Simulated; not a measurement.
# Which axis? Three views of Hf₅Sn₃

Hf₅Sn₃ in the hexagonal space group P6₃/mcm, a = 8.409 Å and c = 5.704 Å. This is the relaxed structure, by r²SCAN.

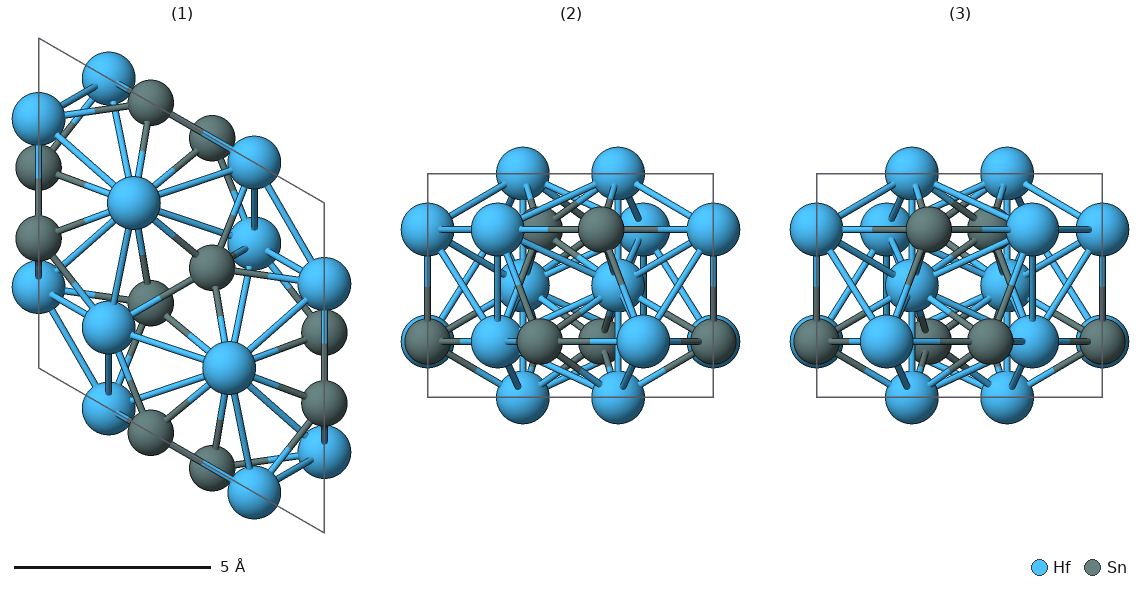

## Read from the plot

1. Which panel looks down c?

## Answers

1. Panel (1). Down c the outline of a hexagonal cell is a rhombus with angles of 60° and 120°, 8.41 Å on a side. The other two show rectangles of 7.28 by 5.70 Å, since a and b make an angle of 120° and so one of them is seen foreshortened.

Atoms that lie behind one another merge in such a view: the 26 balls drawn show at 18 places down a, 18 places down b and 22 places down c.

The structure is taken as given: this run doesn't tell whether it is the form that the compound takes at room conditions.

Run time: 5.6 min on 4 threads of Arm Neoverse V1, shared host (cell relaxation, r2SCAN, Hf5Sn3, 16 atoms, k-mesh 6×6×7, cutoff 500 eV).
